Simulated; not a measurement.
Geometry relaxation, with input and output: TiBr₂ (part 1 of 2)

TiBr₂ (P-3m1, 3 atoms in the cell), computed with DFT r2SCAN, scalar-relativistic, plane waves, PAW, spin-polarised.

The structure derives from an entry of the Crystallography Open Database. Figures and captions count atoms from 1; the log counts them from 0 in places.

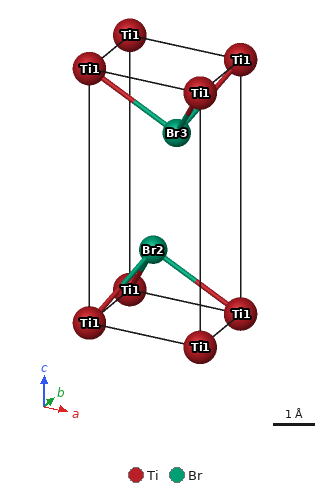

**Figure 1.** The starting structure (ball-and-stick view of the cell of the calculation, seen slightly off an axis; atoms are numbered from 1 in the order of the input). An atom can appear more than once, as a periodic image. Near neighbours in the periodic cell (some may lie outside the picture): Ti has 6 Br at 2.70 Å; Br has 3 Ti at 2.70 Å.

## Input file
```yaml
crystal:
  lattice:
    - [3.8828168959, 0.0, 0.0]
    - [-1.9414084479, 3.3626180701, 0.0]
    - [0.0, 0.0, 6.4695625849]
  atoms:
    - { symbol: Ti, position: [0.0, 0.0, 0.0], spin: 1.78 }
    - { symbol: Br, position: [0.3333333333, 0.6666666667, 0.2326741783] }
    - { symbol: Br, position: [0.6666666667, 0.3333333333, 0.7673258217] }
basis:
  ecutwfc: 500
kpoints:
  mp_grid: { grid: [12, 12, 6] }
hamiltonian:
  xc: r2scan
scf:
  occupations: { method: gaussian, width: 0.02 }
output:
  forces: true
  stress: true
  eigenvalues: true
  populations: true
  write_density: true
  write_potential: true
  elf: true
  volumetric_format: npy
magnetization:
  spin_polarized: true
relax:
  adjacent_minimum: "off"
  f_tol: 0.005
  max_steps: 80
  cell: { stress_tol: 0.05 }
```

Run on 1 thread of Intel Xeon @ 2.50GHz (Skylake/Cascade Lake), 16 GiB of memory available, shared host.

Command:
```bash
dft run input.yaml --threads 1 --pin off --max-ram 2560MiB --backend cpu --events-out ev --progress --plain --runs-dir out
```

## The program's output
```
Engine: dft, x86_64-unknown-linux-gnu
Pseudopotentials: kind: paw
Pseudopotential: Ti, paw, valence charge 12, recommended cutoff 500 eV (meta_gga), Ti.paw
Pseudopotential: Br, paw, valence charge 7, recommended cutoff 500 eV (meta_gga), Br.paw
Functional definition: r2SCAN
  parameter k0 = 0.174
  parameter k1 = 0.065
  parameter a1 = 4.9479
  exchange = r2scan_x(k0 = k0, k1 = k1, a1 = a1)
  correlation = r2scan_c
Crystal: 3 atoms, lattice volume = 84.469 Å³
Basis set: ecut = 500 eV, 2105 PW (Γ), exchange–correlation on 120×120×192 points (64 copies of the dense FFT grid, shifted against one another)
Bands: 18, of which v1, the nominal top of the filled ones, is band 13 counted from 1 (12 counted from 0)
Symmetry: 12 space group operations
Space group: P-3m1 (ITA 164), of the structure as read, at distance tolerance 4.4e-5 Å
Magnetic group: BNS 164.85 (UNI 1315), of the structure as read, at distance tolerance 4.4e-5 Å
k-points: 100 of 864
Non-local potential: Ti, projectors of the file, l = 0: 3, l = 1: 2, l = 2: 3, l = 3: 1
Non-local potential: Br, projectors of the file, l = 0: 2, l = 1: 2, l = 2: 2
PAW form: soft (Blöchl's): semilocal exchange-correlation on the pseudo side does not see the compensation charge
PAW frozen core: Ti, regenerated for the run's functional (the file was generated under x = pbe(κ = 0.804, μ = 0.2195149727645171), c = pbe(β = 0.06672455060314922))
PAW frozen core: Br, regenerated for the run's functional (the file was generated under x = pbe(κ = 0.804, μ = 0.2195149727645171), c = pbe(β = 0.06672455060314922))
PAW one-centre angular grid: Ti, 590 points (default); XC on 160 Gauss nodes
PAW one-centre angular grid: Br, 302 points (default); XC on 160 Gauss nodes
Initial density: superposition of atomic densities (chi_scale 0.1, normalization cell, long waves kept (reshape's long-wave potential 0.12 eV rms))
Starting moments: Σ|m| = 1.78 μB on 1 of 3 sites
Initial wavefunctions: pseudopotential atomic-orbital guess
Functional: x = r2scan, c = r2scan; τ floored in thin density (d = 2e-4 eV/Å³)
SCF iter   1: F=—  HF=-8094.894704 eV  |F-HF|=—  |Δ(HF+E_count)|=         —  Δρ=5.32e-2 (↑5.32e-2 ↓2.65e-2)  dr2=1.13e1  dr2_τ=5.31e-2  dr2_m=2.37e-1  M=2.000 μB ∫|m|=2.187 μB  β_m=1.00  ethr=3.10e-3  ⟨swp⟩=6.2  Hψ=19277  notcnv=0
Mixer restart at iter 1: flushing history
preconditioner: auto → Kerker (q_TF=auto, 2.242 Å⁻¹)  [metal: Δε(μ)=0.001 eV  Ē_g=8.333 eV  σ=0.020 eV  W_gap=0.02  n_scr=22 (ndim 8)  ℏωp=17.1 eV  f_vac=0.037  D(μ)=9.87/eV (n_scr^D=134)]
spin=Collinear: Kerker preconditioning applied to the charge; magnetization (m = ρ↑ − ρ↓) channel mixes plain (no charge-response kernel on spin).
SCF iter   2: F=—  HF=-8094.804406 eV  |F-HF|=—  |Δ(HF+E_count)|=   9.03e-2  Δρ=2.50e-2 (↑2.41e-2 ↓2.50e-2)  dr2=5.16e0  dr2_τ=9.52e-3  dr2_m=3.73e-2  M=2.000 μB ∫|m|=2.122 μB  β_m=1.00  ethr=3.10e-3  ⟨swp⟩=3.0  Hψ=9341  notcnv=0  defer=100  κ⁻¹=1.0e0(r=1)
SCF iter   3: F=—  HF=-8094.233725 eV  |F-HF|=—  |Δ(HF+E_count)|=   5.71e-1  Δρ=1.32e-2 (↑1.04e-2 ↓1.32e-2)  dr2=1.15e0  dr2_τ=3.91e-3  dr2_m=8.71e-3  M=2.000 μB ∫|m|=2.069 μB  β_m=1.00  ethr=3.10e-3  ⟨swp⟩=3.0  Hψ=8631  notcnv=0  defer=100  κ⁻¹=7.4e-2(r=2)
SCF iter   4: F=—  HF=-8094.135398 eV  |F-HF|=—  |Δ(HF+E_count)|=   9.83e-2  Δρ=9.83e-3 (↑7.12e-3 ↓9.83e-3)  dr2=4.73e-1  dr2_τ=2.76e-3  dr2_m=3.99e-3  M=2.000 μB ∫|m|=2.070 μB  β_m=1.00  ethr=3.10e-3  ⟨swp⟩=2.2  Hψ=6144  notcnv=0  defer=100  κ⁻¹=1.5e-2(r=3)
SCF iter   5: F=—  HF=-8094.166553 eV  |F-HF|=—  |Δ(HF+E_count)|=   3.12e-2  Δρ=4.71e-3 (↑3.74e-3 ↓4.71e-3)  dr2=1.11e-1  dr2_τ=7.36e-4  dr2_m=5.38e-3  M=2.000 μB ∫|m|=2.081 μB  β_m=1.00  ethr=1.82e-3  ⟨swp⟩=2.2  Hψ=7015  notcnv=0  defer=100  κ⁻¹=2.0e-3(r=4)
SCF iter   6: F=—  HF=-8094.188115 eV  |F-HF|=—  |Δ(HF+E_count)|=         —  Δρ=3.18e-3 (↑3.18e-3 ↓3.05e-3)  dr2=3.95e-2  dr2_τ=3.36e-4  dr2_m=8.55e-5  M=2.000 μB ∫|m|=2.070 μB  β_m=1.00  ethr=4.27e-4  ⟨swp⟩=2.6  Hψ=7073  notcnv=0  defer=101
Mixer restart at iter 6: flushing history
SCF iter   7: F=—  HF=-8094.189069 eV  |F-HF|=—  |Δ(HF+E_count)|=   9.54e-4  Δρ=2.35e-3 (↑2.32e-3 ↓2.35e-3)  dr2=2.94e-2  dr2_τ=1.85e-4  dr2_m=1.12e-5  M=2.000 μB ∫|m|=2.066 μB  β_m=1.00  ethr=1.52e-4  ⟨swp⟩=2.0  Hψ=5271  notcnv=0  defer=100  κ⁻¹=1.0e0(r=1)
SCF iter   8: F=—  HF=-8094.195125 eV  |F-HF|=—  |Δ(HF+E_count)|=   6.06e-3  Δρ=9.46e-4 (↑9.21e-4 ↓9.46e-4)  dr2=1.13e-2  dr2_τ=2.71e-5  dr2_m=2.44e-5  M=2.000 μB ∫|m|=2.060 μB  β_m=1.00  ethr=1.13e-4  ⟨swp⟩=2.5  Hψ=6979  notcnv=0  defer=100  κ⁻¹=7.6e-3(r=2)
SCF iter   9: F=—  HF=-8094.195074 eV  |F-HF|=—  |Δ(HF+E_count)|=   5.11e-5  Δρ=6.64e-4 (↑6.15e-4 ↓6.64e-4)  dr2=6.73e-3  dr2_τ=9.32e-6  dr2_m=4.45e-6  M=2.000 μB ∫|m|=2.064 μB  β_m=1.00  ethr=4.35e-5  ⟨swp⟩=2.0  Hψ=4551  notcnv=0  defer=100  κ⁻¹=4.1e-3(r=3)
SCF iter  10: F=—  HF=-8094.194796 eV  |F-HF|=—  |Δ(HF+E_count)|=   2.78e-4  Δρ=4.68e-4 (↑2.93e-4 ↓4.68e-4)  dr2=1.98e-3  dr2_τ=6.52e-6  dr2_m=1.46e-5  M=2.000 μB ∫|m|=2.064 μB  β_m=1.00  ethr=2.59e-5  ⟨swp⟩=3.0  Hψ=6765  notcnv=0  defer=100  κ⁻¹=2.7e-3(r=4)
SCF iter  11: F=—  HF=-8094.194359 eV  |F-HF|=—  |Δ(HF+E_count)|=   4.37e-4  Δρ=2.15e-4 (↑1.93e-4 ↓2.15e-4)  dr2=7.68e-5  dr2_τ=3.47e-6  dr2_m=1.93e-6  M=2.000 μB ∫|m|=2.062 μB  β_m=1.00  ethr=7.61e-6  ⟨swp⟩=2.0  Hψ=5878  notcnv=0  defer=100  κ⁻¹=4.7e-4(r=5)
SCF iter  12: F=—  HF=-8094.194516 eV  |F-HF|=—  |Δ(HF+E_count)|=   1.57e-4  Δρ=1.33e-4 (↑1.33e-4 ↓1.23e-4)  dr2=3.50e-5  dr2_τ=1.47e-6  dr2_m=1.74e-7  M=2.000 μB ∫|m|=2.063 μB  β_m=1.00  ethr=2.95e-7  ⟨swp⟩=2.3  Hψ=6018  notcnv=0  defer=100  κ⁻¹=2.6e-4(r=6)
SCF iter  13: F=—  HF=-8094.194602 eV  |F-HF|=—  |Δ(HF+E_count)|=   8.64e-5  Δρ=4.27e-5 (↑4.27e-5 ↓3.71e-5)  dr2=2.65e-6  dr2_τ=6.43e-8  dr2_m=4.19e-7  M=2.000 μB ∫|m|=2.063 μB  β_m=1.00  ethr=1.34e-7  ⟨swp⟩=2.3  Hψ=5440  notcnv=0  defer=100  κ⁻¹=1.0e-4(r=7)
SCF iter  14: F=—  HF=-8094.194605 eV  |F-HF|=—  |Δ(HF+E_count)|=   2.50e-6  Δρ=1.90e-5 (↑1.90e-5 ↓1.74e-5)  dr2=7.88e-7  dr2_τ=1.97e-8  dr2_m=1.34e-8  M=2.000 μB ∫|m|=2.063 μB  β_m=1.00  ethr=1.02e-8  ⟨swp⟩=2.0  Hψ=5980  notcnv=0  defer=100  κ⁻¹=1.5e-5(r=8)
SCF iter  15: F=—  HF=-8094.194606 eV  |F-HF|=—  |Δ(HF+E_count)|=   1.36e-6  Δρ=1.05e-5 (↑1.05e-5 ↓9.53e-6)  dr2=3.08e-7  dr2_τ=8.71e-9  dr2_m=5.86e-9  M=2.000 μB ∫|m|=2.062 μB  β_m=1.00  ethr=3.03e-9  ⟨swp⟩=2.6  Hψ=6033  notcnv=0  defer=100  κ⁻¹=2.7e-6(r=8)
SCF iter  16: F=—  HF=-8094.194607 eV  |F-HF|=—  |Δ(HF+E_count)|=   7.88e-7  Δρ=3.87e-6 (↑3.87e-6 ↓3.79e-6)  dr2=4.10e-8  dr2_τ=5.15e-10  dr2_m=6.38e-10  M=2.000 μB ∫|m|=2.062 μB  β_m=1.00  ethr=1.19e-9  ⟨swp⟩=2.0  Hψ=5922  notcnv=0  defer=100  κ⁻¹=2.6e-6(r=8)
SCF iter  17: F=-8094.194607 eV  HF=-8094.194607 eV  |F-HF|=1.91e-8  |Δ(HF+E_count)|=   2.77e-8  Δρ=3.46e-6 (↑3.46e-6 ↓2.99e-6)  dr2=2.24e-8  dr2_τ=5.82e-10  dr2_m=3.68e-10  M=2.000 μB ∫|m|=2.062 μB  ethr=1.58e-10  ⟨swp⟩=9.8  Hψ=24043  notcnv=0
SCF 1 converged in 17 iterations: F = -8094.194607 eV  dr2 = 2.24e-8
  greatest PAW one-centre occupation: 1.004 electrons in one spin orbital (limit 2), on the Ti atom at site 0 (counted from 0), in its partial waves of l = 1
relax step   1: F+E_penalty+E_count = -8094.19460687 eV  Δ(F+E_penalty+E_count) = +0.000e0 eV  max|allowed force component| = 6.761e-5 eV/Å  Δτ_max = 0.0000 Å  P = -0.003 GPa  Ω = 84.469 Å³  (17 SCF iters, dr2 threshold 1.00e-7 eV, accepted)
Initial density: handed on by an earlier stage of this run
Starting moments: Σ|m| = 1.78 μB on 1 of 3 sites; this step starts from the density that it was given
Initial wavefunctions: pseudopotential atomic-orbital guess (no wavefunctions were taken with the density)
iter 1 solved again at ethr=3.66e-8 eV; its pass at ethr=3.10e-3 eV (dr2=9.50e-6 eV) is discarded
SCF iter   1: F=—  HF=-8094.194605 eV  |F-HF|=—  |Δ(HF+E_count)|=         —  Δρ=4.69e-6 (↑4.69e-6 ↓3.12e-6)  dr2=4.06e-8  dr2_τ=7.53e-10  dr2_m=4.33e-9  M=2.000 μB ∫|m|=2.062 μB  β_m=1.00  ethr=3.66e-8  ⟨swp⟩=4.2  Hψ=32414  notcnv=0
preconditioner: auto → Resta (q_TF=auto, 2.242 Å⁻¹)  ε∞=4.0  [insulator: Δε(μ)=0.581 eV  Ē_g=9.893 eV  σ=0.020 eV  W_gap=1.00  n_scr=22 (ndim 8)  ℏωp=17.1 eV  f_vac=0.083  D(μ)=0.00/eV (n_scr^D=0)  ε∞_Penn≈4.0]
spin=Collinear: Resta preconditioning applied to the charge; magnetization (m = ρ↑ − ρ↓) channel mixes plain (no charge-response kernel on spin).
SCF iter   2: F=—  HF=-8094.194607 eV  |F-HF|=—  |Δ(HF+E_count)|=   1.37e-6  Δρ=3.95e-6 (↑3.95e-6 ↓3.13e-6)  dr2=1.36e-8  dr2_τ=5.68e-10  dr2_m=4.83e-9  M=2.000 μB ∫|m|=2.062 μB  β_m=1.00  ethr=1.56e-10  ⟨swp⟩=2.6  Hψ=5698  notcnv=0  κ⁻¹=1.0e0(r=1)
SCF iter   3: F=—  HF=-8094.194607 eV  |F-HF|=—  |Δ(HF+E_count)|=   1.38e-8  Δρ=2.44e-6 (↑2.44e-6 ↓1.90e-6)  dr2=8.40e-9  dr2_τ=2.07e-10  dr2_m=4.66e-10  M=2.000 μB ∫|m|=2.062 μB  β_m=1.00  ethr=5.22e-11  ⟨swp⟩=1.5  Hψ=3784  notcnv=0  κ⁻¹=5.9e-2(r=2)
SCF iter   4: F=—  HF=-8094.194607 eV  |F-HF|=—  |Δ(HF+E_count)|=   2.34e-8  Δρ=1.24e-6 (↑1.24e-6 ↓1.24e-6)  dr2=4.13e-9  dr2_τ=6.50e-11  dr2_m=4.94e-12  M=2.000 μB ∫|m|=2.062 μB  β_m=1.00  ethr=3.23e-11  ⟨swp⟩=2.2  Hψ=5174  notcnv=0  κ⁻¹=8.9e-3(r=3)
SCF iter   5: F=—  HF=-8094.194607 eV  |F-HF|=—  |Δ(HF+E_count)|=   1.52e-8  Δρ=7.06e-7 (↑7.06e-7 ↓6.11e-7)  dr2=2.14e-9  dr2_τ=1.13e-11  dr2_m=7.57e-12  M=2.000 μB ∫|m|=2.062 μB  β_m=1.00  ethr=1.59e-11  ⟨swp⟩=2.3  Hψ=5853  notcnv=0  κ⁻¹=1.5e-3(r=4)
SCF iter   6: F=—  HF=-8094.194607 eV  |F-HF|=—  |Δ(HF+E_count)|=   6.57e-9  Δρ=2.66e-7 (↑2.09e-7 ↓2.66e-7)  dr2=2.38e-10  dr2_τ=2.14e-12  dr2_m=1.79e-12  M=2.000 μB ∫|m|=2.062 μB  β_m=1.00  ethr=8.25e-12  ⟨swp⟩=2.0  Hψ=5943  notcnv=0  κ⁻¹=1.5e-4(r=5)
SCF iter   7: F=—  HF=-8094.194607 eV  |F-HF|=—  |Δ(HF+E_count)|=  5.09e-11  Δρ=1.73e-7 (↑1.73e-7 ↓1.39e-7)  dr2=6.03e-11  dr2_τ=1.45e-12  dr2_m=7.90e-13  M=2.000 μB ∫|m|=2.062 μB  β_m=1.00  ethr=1.00e-12  ⟨swp⟩=2.0  Hψ=4982  notcnv=0  κ⁻¹=1.1e-4(r=6)
SCF iter   8: F=—  HF=-8094.194607 eV  |F-HF|=—  |Δ(HF+E_count)|=  1.18e-10  Δρ=7.77e-8 (↑7.77e-8 ↓4.21e-8)  dr2=7.94e-12  dr2_τ=1.87e-13  dr2_m=7.76e-13  M=2.000 μB ∫|m|=2.062 μB  β_m=1.00  ethr=1.00e-12  ⟨swp⟩=1.0  Hψ=3600  notcnv=0  κ⁻¹=4.1e-5(r=7)
SCF iter   9: F=-8094.194607 eV  HF=-8094.194607 eV  |F-HF|=7.28e-12  |Δ(HF+E_count)|=  6.37e-11  Δρ=5.71e-8 (↑5.71e-8 ↓3.22e-8)  dr2=1.21e-11  dr2_τ=9.31e-14  dr2_m=2.21e-13  M=2.000 μB ∫|m|=2.062 μB  ethr=1.00e-12  ⟨swp⟩=4.7  Hψ=15189  notcnv=0
SCF 2 converged in 9 iterations: F = -8094.194607 eV  dr2 = 1.21e-11
relax step   2: F+E_penalty+E_count = -8094.19460687 eV  Δ(F+E_penalty+E_count) = -7.129e-9 eV  max|allowed force component| = 7.303e-5 eV/Å  Δτ_max = 0.0000 Å  P = -0.003 GPa  Ω = 84.469 Å³  stress off target by 6.98e-3 GPa  SCF on the basis re-selected at this cell (its energy is not comparable with the rows above)  (9 SCF iters)
```

The r2SCAN cell relaxation behind this (3 atoms in its input) took 98 s (wall time) on one thread of Intel Xeon Platinum 8259CL (Skylake/Cascade Lake). The machine was shared, and the program was a development build.
